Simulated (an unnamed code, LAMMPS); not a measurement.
**What do other settings change for ionic liquid Pyr13+ triflate at 300 K (175 atoms)?**

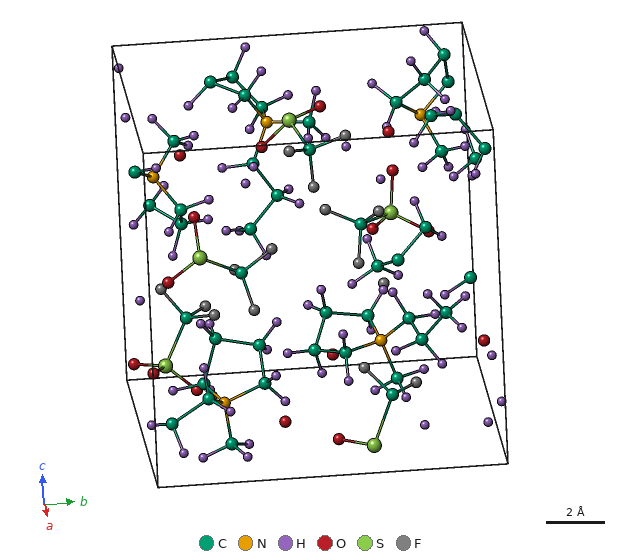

The cell (carbon teal, nitrogen orange, hydrogen purple, oxygen red, sulfur green, fluorine grey). Bonds to atoms that aren't drawn are left out. Some periodic images of atoms are drawn too.

Density of this cell: 1.27 g/cm³. The cell holds 175 atoms: 45 C, 5 N, 90 H, 15 O, 5 S and 15 F. Cell: a = 12.187 Å, b = 12.187 Å, c = 12.187 Å, α = 90.0°, β = 90.0°, γ = 90.0°. 5 Pyr13+, 5 triflate placed at random, at 1.27 g/cm³; overlaps pushed apart, then 10 ps at 700 K with MMFF94 bonds, angles, torsions, charges and radii (Halgren, J. Comput. Chem. 17, 490 (1996)) in harmonic and 12-6 forms; charges of ions scaled by 0.8. Snapshot after 30 ps at 300 K and fixed volume.

Geometry: as built.

Reference run: Kohn-Sham DFT, PBE+D3(BJ), PAW (set soft_2), plane waves (unnamed code), cutoff 420 eV, Γ point, fixed occupations.

| Quantity | Value |
| --- | --- |
| r.m.s. force component | 0.9026 eV/Å |
| pressure | 1.597 GPa |
| gap (highest filled to lowest empty level) | 4.72 eV |
| SCF cycles | 10 |
| time | 16 s on 8 threads of Arm Neoverse V2, shared host |

**Question.** The same geometry is run again with each of these changes. How far do the results move, and how long does each run take?
- support functions low
- functional PBE0+D3(BJ)
- own harder PAW set (1050 eV)
- cutoff 200 eV
- functional PBEsol+D3(BJ)
- spin polarised
- cutoff 300 eV
- functional r2SCAN+D3(BJ) (500 eV)

Differences are against the plane-wave reference (Kohn-Sham DFT, PBE+D3(BJ), PAW (set soft_2), plane waves), whose r.m.s. force component is 0.903 eV/Å. Energies are set beside the reference only for runs with its functional, potentials and electron count. The program adds a Pulay correction for the finite basis to its stress, so pressure follows the cutoff otherwise than in a code without one. Times are for 8 threads of Arm Neoverse V2, shared host. The reference's time includes ELF and grids, which some other runs skip.

```csv
run,"Δ force, r.m.s. (meV/Å)",share of r.m.s. force (%),Δ energy (meV/atom),Δ pressure (GPa),Δ gap (eV),cycles,time,host memory (GiB)
reference,-,-,-,-,-,10,16 s,2.6
support functions low,5.54,0.614,-4.23,-0.0268,-0.0019,13,88 s,3.7
functional PBE0+D3(BJ),322,35.7,-,-3.16,2.44,20,4.4 min,6.3
own harder PAW set (1050 eV),7.31,0.809,-,0.0087,-0.0048,13,65 s,9.5
cutoff 200 eV,520,57.6,2135,2.43,-0.136,11,7.5 s,1.2
functional PBEsol+D3(BJ),151,16.8,-,-0.869,0.0578,10,15 s,2.6
spin polarised §,0.015,0.0017,0,0,-1.0e-4,12,18 s,3.0
cutoff 300 eV,85.8,9.51,152,0.685,-0.0099,11,11 s,1.7
functional r2SCAN+D3(BJ) (500 eV),206,22.8,-,-2.12,0.650,10,35 s,5.1
```

§ No starting moments were typed, so this run doesn't test for magnetism.

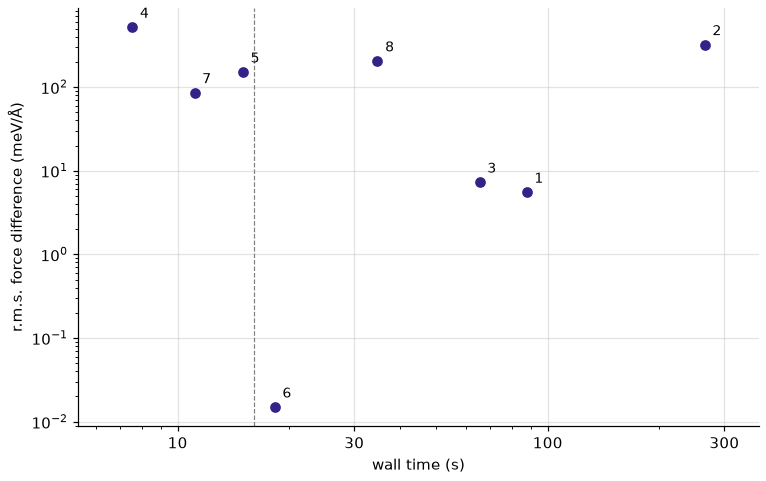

Force difference from the reference against wall time; the dashed line marks the reference's time. Points: 1 support functions low; 2 functional PBE0+D3(BJ); 3 own harder PAW set (1050 eV); 4 cutoff 200 eV; 5 functional PBEsol+D3(BJ); 6 spin polarised; 7 cutoff 300 eV; 8 functional r2SCAN+D3(BJ) (500 eV).

Among the changes of functional, dispersion, potentials or spin set against this reference that can be judged, functional PBE0+D3(BJ) moves the forces most, by 322 meV/Å r.m.s. (36 %). Left aside, for changing more than the model or being in doubt: spin polarised (0.015 meV/Å). Among numerical settings the force difference runs from 5.5 meV/Å (support functions low) to 520 meV/Å (cutoff 200 eV). At 175 atoms the run with support functions low takes roughly 5.4 times the time of plane waves (whose run also made extra analyses, so the like-for-like ratio is larger), in 13 SCF cycles against 10. Differences between support functions and plane waves include what basis error the plane-wave run still has. The gap changes by +2.44 eV with PBE0 (besides, the parameters of the dispersion term change with the functional). 

[Logs are printed without paths, hosts, clocks, repeated set-up lines and the standing remarks that a program may print on its own settings, such as how far it seeks lower states.]

[Hosts, paths, dates, database ids (printed as entryN), source tags and the programs' standing remarks are cut or masked in the printed files.]

[The MMFF94 radii named for the starting cell were scaled by 0.96; in molecules described by MMFF94, hydrogen bound to N, O or S took a small fixed 12-6 site in their place.]
